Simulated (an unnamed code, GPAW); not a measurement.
# Accuracy in the optics of TiBr2 (model structure)

How far do the settings move the optical read-outs of TiBr2 (model structure)? The structure is a model built here, which may or may not match a known phase. The cell is first relaxed with the unnamed code.

Main program and level: GPAW 26.7.0; DFT, LDA, plane-wave PAW (GPAW data sets), scalar-relativistic, RPA, optical limit.

### 1. The structure

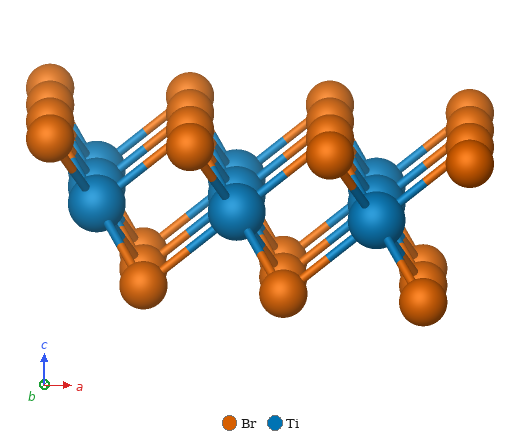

The cell as given, nearly edge on (bromine orange, titanium blue). 3×3×1 cells are drawn. Bonds to atoms that aren't drawn are left out. Some periodic images of atoms are drawn too.

The cell holds 3 atoms: 2 Br and 1 Ti. Its edges and angles: a = 3.559 Å, b = 3.559 Å, c = 30.302 Å, α = 90.0°, β = 90.0°, γ = 120.0°. All I replaced by Br in a single layer of TiI2. Vacuum lies along c. The height across the vacuum is the one that the program set for its solve, not the one typed.

### 2. Relaxation

Spectra hang on bond lengths, so the cell is first brought to its minimum.

This step: DFT, LDA, plane-wave PAW, default files, scalar-relativistic, relaxation (unnamed code).

input.yaml

```yaml
crystal:
  lattice:
    - [3.559008295, 2.9e-09, 0.0]
    - [-1.77950415, 3.0821915943, 0.0]
    - [0.0, 0.0, 19.52650579]
  atoms:
    - { symbol: Br, position: [0.0, 0.0, 0.58324962] }
    - { symbol: Br, position: [0.6666666667, 0.3333333333, 0.41675038] }
    - { symbol: Ti, position: [0.3333333333, 0.6666666667, 0.5] }
  periodic: [true, true, false]
kpoints:
  mp_grid: { grid: [7, 7, 1] }
scf:
  occupations: { method: fermi_dirac, width: 0.05 }
hamiltonian:
  xc: lda
output:
  forces: true
  stress: true
relax:
  f_tol: 0.02
  max_steps: 50
  cell: {}
```

On the command line:

```bash
$ dft run input.yaml --threads 1 --pin off --max-ram 4096MiB --backend cpu --events-out ev --progress --plain --runs-dir out
```

Numbers of over 12 decimals in the logs are rounded to 6 here.

Output:

```text
[...]
F+E_penalty+E_count = -7841.33823799 eV   max|allowed force component| = 2.793e-4 eV/Å   (the final SCF, on the basis selected at the relaxed cell)
  cell:  # Å, volume = 298.3259 Å³
    - [3.371650, 2.741058140083876e-9, 0]
    - [-1.685825, 2.919934, 0]
    - [0, 0, 30.302297]
  atoms:
    - { symbol: Br, position: [0, 0, 0.377334] }
    - { symbol: Br, position: [0.666667, 0.333333, 0.267056] }
    - { symbol: Ti, position: [0.333333, 0.666667, 0.322195] }
[key lines of the parts left out:]
SCF converged after 7 iterations
Free energy (F): -7841.338238 eV
Fermi energy:    -3.949007 eV
P = ½ c Tr σ = -0.0162 N/m
```

The job ended after 13 s (1 thread of Arm Neoverse V2, shared host; peak memory 0.43 GiB).

With the open boundary the program solves in a cell lengthened to 30.3 Å along the normal; volumes below are of that cell.

Relaxation path:

| step | energy less that of the first step (eV) | largest force component (eV/Å) | volume (Å³) |
| --- | --- | --- | --- |
| 1 | 0.0000 | 0.3520 | 332.40 |
| 2 | -0.1021 | 0.1959 | 311.97 |
| 3 | -0.1224 | 0.0791 | 291.79 |
| 4 | -0.1280 | 0.0096 | 299.60 |
| 5 | -0.1283 | 0.0004 | 298.33 |
| 6* | -0.1268 | 0.0003 | 298.33 |

Relaxation steps marked * repeat the geometry before them on a plane-wave basis chosen anew for their cell, so energy and pressure can jump there.

The run keeps the 12 symmetry operations that it works with, so distortions that break them were not tested.

| cell as run | before | after | change |
| --- | --- | --- | --- |
| a (Å) | 3.559 | 3.372 | -5.3 % |
| b (Å) | 3.559 | 3.372 | -5.3 % |

The atoms that moved most (Å, along periodic axes as changes of fractional coordinates times the final cell, across vacuum about the mean position):

| atom | dx | dy | dz | length |
| --- | --- | --- | --- | --- |
| Br1 | 0.000 | 0.000 | 0.045 | 0.045 |
| Br2 | 0.000 | 0.000 | -0.045 | 0.045 |

Final coordinates:

```xyz
3
Lattice="3.3716 0.0000 0.0000 -1.6858 2.9199 0.0000 0.0000 0.0000 30.3023" Properties=species:S:1:pos:R:3
Br    0.0000    0.0000   11.4341
Br    1.6858    0.9733    8.0924
Ti    0.0000    1.9466    9.7633
```

The relaxation ends with a largest force component of 2.8e-4 eV/Å.

### 3. Ground state

The self-consistent density comes first; it also tells whether there is a gap, which decides the occupations and the need for a Drude term.

This step: DFT, LDA, plane-wave PAW (GPAW data sets), scalar-relativistic, ground state (GPAW 26.7.0).

The cell differs from the one that the last finished run ended in (c 30.302 → 19.527 Å).

gs.py

```python
from ase import Atoms
from ase.dft.bandgap import bandgap
from gpaw import GPAW, PW, FermiDirac

atoms = Atoms(['Br', 'Br', 'Ti'],
              cell=[[3.371649505783, 0.000000002736, 0.000000000000],
                    [-1.685824755260, 2.919934123297, 0.000000000000],
                    [0.000000000000, 0.000000000000, 19.526505790000]],
              scaled_positions=[[0.000000000000, 1.000000000000, 0.585567240000],
                                [0.666666666667, 0.333333333333, 0.414432760000],
                                [0.333333333333, 0.666666666667, 0.500000000000]],
              pbc=[True, True, False])
atoms.calc = GPAW(mode=PW(450), xc='LDA', kpts={'size': (8, 8, 1), 'gamma': True},
                  occupations=FermiDirac(0.05), maxiter=150, txt='gs.txt')
print('energy (eV)', atoms.get_potential_energy())
print('Fermi level (eV)', atoms.calc.get_fermi_level())
print('valence electrons', atoms.calc.get_number_of_electrons())
print('gap (eV)', bandgap(atoms.calc, output=None)[0])
print('direct gap (eV)', bandgap(atoms.calc, direct=True, output=None)[0])
atoms.calc.write('gs.gpw')
```

On the command line:

```bash
$ OMP_NUM_THREADS=1 python gs.py
```

Output:

```text
__  _  _
 | _ |_)|_||  |
 |__||  | ||/\| - 26.7.0

Versions:
  Python: 3.12.14
  ASE:    3.29.0
  Numpy:  2.5.5
  Scipy:  1.18.1
  Libxc:  7.0.0

Input parameters:
  mode=PW(ecut=450.000000),
  kpts=MonkhorstPack(size=(8, 8, 1), gamma=True),
  maxiter=150,
  occupations=Occupations(name='fermi-dirac', width=0.05, fixmagmom=False),
  xc=XC(name='LDA')

Diagonalizing LCAO Hamiltonian
Converting LCAO to pw mode

[...]
|          0 |       -57.321 |     2.000 |
|        ... |               |           |
|          5 |       -17.599 |     2.000 |
|          6 |        -7.421 |     2.000 |
[...]
|         18 |         3.137 |     0.000 |
|         19 |         3.690 |     0.000 |

No gap
No difference between direct/indirect transitions
vacuum-level: 3.654  # V

--- standard output ---
energy (eV) -14.960447
Fermi level (eV) -0.261172
valence electrons 26.0
gap (eV) 0.0
direct gap (eV) 0.0
[key lines of the parts left out:]
Converged in 13 steps
Free energy:     -14.973440
dipole moment: (-6.689123, -11.588658, -0.000029)  # |e|*Ang
```

This run has no spin polarisation, although Ti can carry a moment.

Read-outs, printed or worked out from the files:

```
energy       : -14.96 eV
Fermi energy : -0.2612 eV
electrons    : 26
```

There are states at the Fermi level within the smearing, so the occupations stay smeared and the carriers get a Drude term.

### 4. Bands for the response

At the fixed density, many empty bands are solved on the mesh of the response, since the spectrum sums over them.

This step: DFT, LDA, plane-wave PAW (GPAW data sets), scalar-relativistic, bands at fixed density (GPAW 26.7.0).

nscf.py

```python
from ase.dft.bandgap import bandgap
from gpaw import GPAW, FermiDirac

calc = GPAW('gs.gpw').fixed_density(kpts={'size': (30, 30, 1), 'gamma': True}, nbands=54, convergence={'bands': 48},
                                    occupations=FermiDirac(0.05), txt='nscf.txt')
print('gap (eV)', bandgap(calc, output=None)[0])
print('direct gap (eV)', bandgap(calc, direct=True, output=None)[0])
print('top band over the Fermi level (eV)', min(calc.get_eigenvalues(kpt=k)[47] for k in range(len(calc.get_ibz_k_points()))) - calc.get_fermi_level())
calc.write('full.gpw', mode='all')
```

On the command line:

```bash
$ OMP_NUM_THREADS=1 python nscf.py
```

Output:

```text
Diagonalizing LCAO Hamiltonian
Converting LCAO to pw mode
convergence criteria:
- Maximum integral of absolute [eigenst]ate change: 4e-08 eV^2 / valence electron
maximum number of iterations: 150

SCF iterations
|iter     |      energy | eigst |  dens |
|iter:   1||             | +3.40 |       |
|iter:   2||             | +2.02 |       |
|iter:   3||             | +1.09 |       |
[...]
|iter:  14||             | -6.89 |       |
|iter:  15||             | -7.27 |       |
|iter:  16||             | -7.56c|       |
SCF steps: 16
  __  _  _
 | _ |_)|_||  |
 |__||  | ||/\| - 26.7.0

Versions:
  Python: 3.12.14
  ASE:    3.29.0
  Numpy:  2.5.5
  Scipy:  1.18.1
  Libxc:  7.0.0

Input parameters:
  mode=PW(ecut=450.000000),
  convergence={'bands': 48},
  gpts=array([18, 18, 96]),
  kpts=MonkhorstPack(size=(30, 30, 1), gamma=True),
  maxiter=150,
  nbands=54,
  occupations=Occupations(name='fermi-dirac', width=0.05, fixmagmom=False),
  parallel={},
  xc=XC(name='LDA')

--- standard output ---
gap (eV) 0.0
direct gap (eV) 0.0
top band over the Fermi level (eV) 16.042055
```

### 5. Dielectric function, RPA

Local fields let the induced charge screen the field inside the cell, which as a rule lowers ε, most along directions where the density is uneven.

This step: DFT, LDA, plane-wave PAW (GPAW data sets), scalar-relativistic, RPA, optical limit (GPAW 26.7.0).

df.py

```python
from gpaw.response.df import DielectricFunction

df = DielectricFunction('full.gpw', frequencies={'type': 'nonlinear', 'domega0': 0.03, 'omega2': 8},
                        ecut=50,
                        eta=0.15,
                        nbands=48,
                        truncation='2D',
                        rate=0.05,
                        txt='df.txt')
for direction in ['x', 'z']:
    df.get_polarizability(xc='RPA', direction=direction, filename=f'df_{direction}.csv')
```

On the command line:

```bash
$ OMP_NUM_THREADS=1 python df.py
```

Output:

```text
Using integrator: PointIntegrator
NonLinearFrequencyDescriptor(from 0.000 to 77.986 eV, 517 points)
Nonperiodic BCs:  [False False  True]
Using integrator: PointIntegrator
NonLinearFrequencyDescriptor(from 0.000 to 77.986 eV, 517 points)
Nonperiodic BCs:  [False False  True]
Using integrator: PointIntegrator

Calculating chi0 body with:
    Ground state adapter containing:
    Number of spins: 1
    Number of kpoints: 900
    Number of irreducible kpoints: 91
    Number of completely occupied states: 12
    Number of partially occupied states: 15

[...]
Integral kind: spectral function wings

Calculating drude chi0 with:
    Number of frequency points:517
    Plasma frequency decay rate: 0.05 eV

    Ground state adapter containing:
    Number of spins: 1
    Number of kpoints: 900
    Number of irreducible kpoints: 91
    Number of completely occupied states: 12
    Number of partially occupied states: 15

Symmetries of q_c:
    Direct symmetries (Uq -> q): 6
    Indirect symmetries (TUq -> q): 6
In total 12 allowed symmetries.

91 groups of equivalent kpoints. 89.888889% reduction.

Integral kind: intraband
Plasma frequency:
[[2.15+0.j 0.  -0.j 0.  -0.j]
 [0.  -0.j 2.15+0.j 0.  -0.j]
 [0.  -0.j 0.  -0.j 0.01-0.j]]
```

This step gave:

* strongest absorbance peak: 10.20 eV
* peak absorbance: 12.50 %

The absorbance of the free sheet, E ∥ x has structure finer than the step of the table below, so its rows give means over 1 eV, whole bins alone (the curve runs from 0.305 to 16.0 eV). Peaks (eV: height): 6.3: 9.88, 8.3: 11.6, 10.2: 12.5, 14.3: 9.80.

Absorbance of the free sheet, E ∥ x against photon energy; means over each step:

| photon energy (eV) | absorbance of the free sheet, E ∥ x (%) |
| --- | --- |
| 1 | 3.12 |
| 2 | 1.07 |
| 3 | 1.44 |
| 4 | 1.99 |
| 5 | 6.10 |
| 6 | 9.72 |
| 7 | 7.65 |
| 8 | 9.37 |
| 9 | 10.4 |
| 10 | 10.7 |
| 11 | 9.43 |
| 12 | 9.66 |
| 13 | 8.91 |
| 14 | 9.40 |
| 15 | 8.08 |

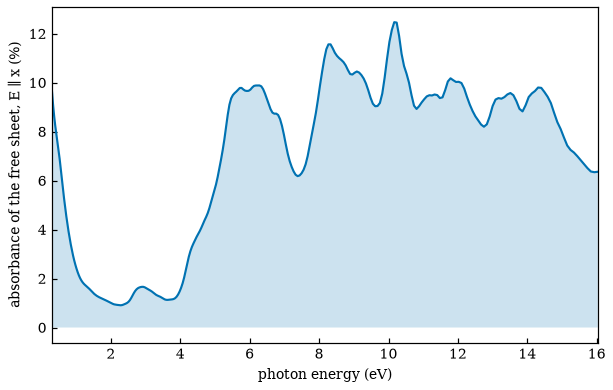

Absorbance of the free sheet, E ∥ x, plotted against photon energy.

### 6. Fewer bands

The geometry of step 5 again, with the band count changed.

How many empty bands does the window need?

Edit df.py of step 5 so:

```diff
@@ -5,3 +5,3 @@
                         eta=0.15,
-                        nbands=48,
+                        nbands=24,
                         truncation='2D',
@@ -9,3 +9,3 @@
                         txt='df.txt')
-for direction in ['x', 'z']:
+for direction in ['x']:
     df.get_polarizability(xc='RPA', direction=direction, filename=f'df_{direction}.csv')
```

On the command line:

```bash
$ OMP_NUM_THREADS=1 python df.py
```

Output:

```text
Using integrator: PointIntegrator
NonLinearFrequencyDescriptor(from 0.000 to 65.973 eV, 499 points)
Nonperiodic BCs:  [False False  True]
Using integrator: PointIntegrator
NonLinearFrequencyDescriptor(from 0.000 to 65.973 eV, 499 points)
Nonperiodic BCs:  [False False  True]
Using integrator: PointIntegrator

Calculating chi0 body with:
    Ground state adapter containing:
    Number of spins: 1
    Number of kpoints: 900
    Number of irreducible kpoints: 91
    Number of completely occupied states: 12
    Number of partially occupied states: 15

[...]
Integral kind: spectral function wings

Calculating drude chi0 with:
    Number of frequency points:499
    Plasma frequency decay rate: 0.05 eV

    Ground state adapter containing:
    Number of spins: 1
    Number of kpoints: 900
    Number of irreducible kpoints: 91
    Number of completely occupied states: 12
    Number of partially occupied states: 15

Symmetries of q_c:
    Direct symmetries (Uq -> q): 6
    Indirect symmetries (TUq -> q): 6
In total 12 allowed symmetries.

91 groups of equivalent kpoints. 89.888889% reduction.

Integral kind: intraband
Plasma frequency:
[[2.15+0.j 0.  -0.j 0.  -0.j]
 [0.  -0.j 2.15+0.j 0.  -0.j]
 [0.  -0.j 0.  -0.j 0.01-0.j]]
```

The runs together. The absorbance of the free sheet by photon energy; read off at these points:

| photon energy (eV) | base run (%) | fewer bands (%) |
| --- | --- | --- |
| 0.50 | 7.17 | 7.16 |
| 1.00 | 2.45 | 2.45 |
| 1.50 | 1.40 | 1.40 |
| 2.00 | 1.01 | 1.00 |
| 2.50 | 1.04 | 1.05 |
| 3.00 | 1.62 | 1.65 |
| 3.50 | 1.19 | 1.20 |
| 4.00 | 1.54 | 1.55 |
| 4.50 | 3.78 | 3.82 |
| 5.00 | 5.68 | 5.74 |
| 5.50 | 9.45 | 9.51 |
| 6.00 | 9.70 | - |
| 6.28 | 9.88 | - |
| 6.50 | 9.32 | - |
| 7.00 | 7.77 | - |
| 7.50 | 6.31 | - |
| 8.00 | 9.63 | - |
| 8.27 | 11.6 | - |
| 8.50 | 11.1 | - |
| 9.00 | 10.4 | - |
| 9.50 | 9.32 | - |
| 10.00 | 11.4 | - |
| 10.17 | 12.5 | - |
| 10.50 | 10.5 | - |
| 11.00 | 9.27 | - |
| 11.50 | 9.38 | - |
| 11.79 | 10.2 | - |
| 12.00 | 10.0 | - |
| 12.50 | 8.63 | - |
| 13.00 | 9.04 | - |
| 13.50 | 9.57 | - |
| 14.00 | 9.26 | - |
| 14.31 | 9.80 | - |
| 14.50 | 9.60 | - |
| 15.00 | 7.96 | - |
| 15.50 | 6.90 | - |
| 16.00 | 6.35 | - |

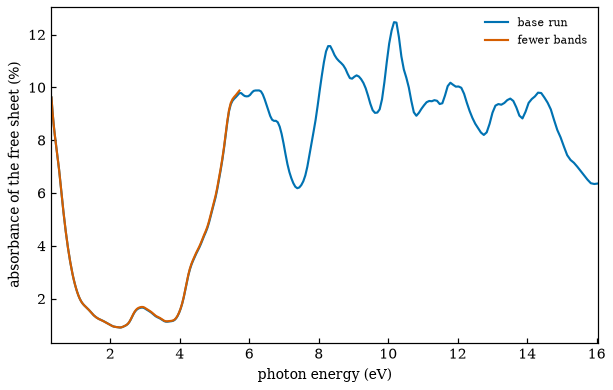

Absorbance of the free sheet, plotted against photon energy.

### 7. Tetrahedron sum

Another way to do the sum over the zone.

Edit df.py of step 6 so:

```diff
@@ -5,4 +5,5 @@
                         eta=0.15,
-                        nbands=24,
+                        nbands=48,
                         truncation='2D',
+                        integrationmode='tetrahedron integration',
                         rate=0.05,
```

On the command line:

```bash
$ OMP_NUM_THREADS=1 python df.py
```

Output:

```text
Using integrator: TetrahedronIntegrator
NonLinearFrequencyDescriptor(from 0.000 to 77.986 eV, 517 points)
Nonperiodic BCs:  [False False  True]
Using integrator: TetrahedronIntegrator
NonLinearFrequencyDescriptor(from 0.000 to 77.986 eV, 517 points)
Nonperiodic BCs:  [False False  True]
Using integrator: TetrahedronIntegrator

Calculating chi0 body with:
    Ground state adapter containing:
    Number of spins: 1
    Number of kpoints: 900
    Number of irreducible kpoints: 91
    Number of completely occupied states: 12
    Number of partially occupied states: 15

[...]
In total 12 allowed symmetries.

91 groups of equivalent kpoints. 89.888889% reduction.

Calculating drude chi0 with:
    Number of frequency points:517
    Plasma frequency decay rate: 0.05 eV

    Ground state adapter containing:
    Number of spins: 1
    Number of kpoints: 900
    Number of irreducible kpoints: 91
    Number of completely occupied states: 12
    Number of partially occupied states: 15

Symmetries of q_c:
    Direct symmetries (Uq -> q): 6
    Indirect symmetries (TUq -> q): 6
In total 12 allowed symmetries.

91 groups of equivalent kpoints. 89.888889% reduction.

Plasma frequency:
[[2.22-0.j 0.  -0.j 0.  -0.j]
 [0.  -0.j 2.22+0.j 0.  +0.j]
 [0.  +0.j 0.  +0.j 0.01+0.j]]
```

Numbers from this step:

```
strongest absorbance peak : 10.15 eV
peak absorbance           : 12.47 %
```

The tetrahedron sum gives smoother curves; where it departs from the point sum, at least one of the two isn't converged on this mesh.

The runs together. Table of absorbance of the free sheet by photon energy; read off at these points:

| photon energy (eV) | base run (%) | tetrahedron sum (%) |
| --- | --- | --- |
| 0.50 | 7.17 | 7.09 |
| 1.00 | 2.45 | 2.53 |
| 1.50 | 1.40 | 1.37 |
| 2.00 | 1.01 | 0.977 |
| 2.50 | 1.04 | 1.03 |
| 3.00 | 1.62 | 1.71 |
| 3.50 | 1.19 | 1.28 |
| 4.00 | 1.54 | 1.67 |
| 4.50 | 3.78 | 4.05 |
| 5.00 | 5.68 | 5.95 |
| 5.50 | 9.45 | 10.1 |
| 5.71 | 9.77 | 10.2 |
| 6.00 | 9.70 | 10.0 |
| 6.28 | 9.88 | 10.1 |
| 6.50 | 9.32 | 9.61 |
| 7.00 | 7.77 | 7.57 |
| 7.50 | 6.31 | 6.14 |
| 8.00 | 9.63 | 9.13 |
| 8.27 | 11.6 | 11.5 |
| 8.50 | 11.1 | 11.5 |
| 9.00 | 10.4 | 10.7 |
| 9.50 | 9.32 | 9.67 |
| 10.00 | 11.4 | 11.6 |
| 10.17 | 12.5 | 12.5 |
| 10.50 | 10.5 | 10.5 |
| 11.00 | 9.27 | 9.22 |
| 11.50 | 9.38 | 9.62 |
| 11.79 | 10.2 | 10.4 |
| 12.00 | 10.0 | 10.2 |
| 12.50 | 8.63 | 8.72 |
| 13.00 | 9.04 | 9.01 |
| 13.50 | 9.57 | 9.91 |
| 14.00 | 9.26 | 9.46 |
| 14.31 | 9.80 | 10.1 |
| 14.50 | 9.60 | 9.98 |
| 15.00 | 7.96 | 7.77 |
| 15.50 | 6.90 | 6.94 |
| 16.00 | 6.35 | 6.55 |

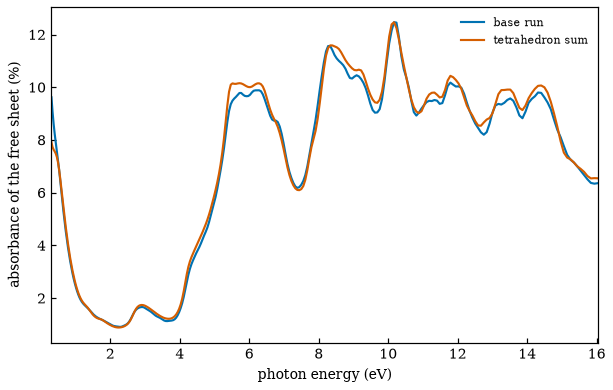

Absorbance of the free sheet, plotted against photon energy.

The strongest peak goes from 10.2 to 10.1 eV.

### 8. Local-field cutoff, 130 eV

The size of the dielectric matrix is changed.

df.py

```python
from gpaw.response.df import DielectricFunction

df = DielectricFunction('full.gpw', frequencies={'type': 'nonlinear', 'domega0': 0.03, 'omega2': 8},
                        ecut=130,
                        eta=0.15,
                        nbands=48,
                        truncation='2D',
                        rate=0.05,
                        txt='df.txt')
for direction in ['z']:
    df.get_polarizability(xc='RPA', direction=direction, filename=f'df_{direction}.csv')
```

On the command line:

```bash
$ OMP_NUM_THREADS=1 python df.py
```

Output:

```text
Using integrator: PointIntegrator
NonLinearFrequencyDescriptor(from 0.000 to 77.986 eV, 517 points)
Nonperiodic BCs:  [False False  True]
Using integrator: PointIntegrator
NonLinearFrequencyDescriptor(from 0.000 to 77.986 eV, 517 points)
Nonperiodic BCs:  [False False  True]
Using integrator: PointIntegrator

Calculating chi0 body with:
    Ground state adapter containing:
    Number of spins: 1
    Number of kpoints: 900
    Number of irreducible kpoints: 91
    Number of completely occupied states: 12
    Number of partially occupied states: 15

    Linear response parametrization:
    q_c: [0.0, 0.0, 0.0]
    Number of frequency points: 517
    Planewave cutoff: 130.0
    Number of bands: 48
    Number of planewaves: 655
    Broadening (eta): 0.15

Integrating chi0 body.

Symmetries of q_c:
    Direct symmetries (Uq -> q): 6
    Indirect symmetries (TUq -> q): 6
In total 12 allowed symmetries.

91 groups of equivalent kpoints. 89.888889% reduction.

Integral kind: spectral function
```

The run ended with an error.

### 9. What came out

```json
{"strongest absorbance peak": "10.2 eV", "peak absorbance": "12.5 %"}
```

**Reading.** In the base run the highest peak of the absorbance, the carriers’ rise at the lowest energies apart, is 12.5 % of normally incident light, at 10.20 eV (E ∥ x, up to 16 eV). The carriers' damping of 0.05 eV is typed, not computed; it shapes the response at the lowest energies. The run has no spin polarisation; magnetic order or correlation, untested here, could change the spectrum. The sum runs over mesh points, so small or evenly spaced maxima can still be ripples of the mesh. The curves end at 16 eV, about where the summed bands run out. GPAW gives the polarisability directly, with the Coulomb interaction cut off across the sheet. In this version of GPAW the matrix elements of the optical limit are incomplete, which can lower ε − 1 by up to a tenth where first-row anions or d states rule, and shift it by more in d metals. GPAW's carrier term has the form −ωp²/(ω + i·rate)², which damps like twice the rate and fails at low energy, so the curves leave the lowest energies out. Besides steps told in other documents, this task had 1 step that the program refused or didn't finish; those not told in a step above aren't shown.

[Machine, clock and banner lines and Python warnings are left out of the logs.]

[Logs are printed without paths, hosts, clocks, repeated set-up lines and the standing remarks that a program may print on its own settings, such as how far it seeks lower states.]

[Hosts, paths, dates, database ids (printed as entryN), source tags and the programs' standing remarks are cut or masked in the printed files.]
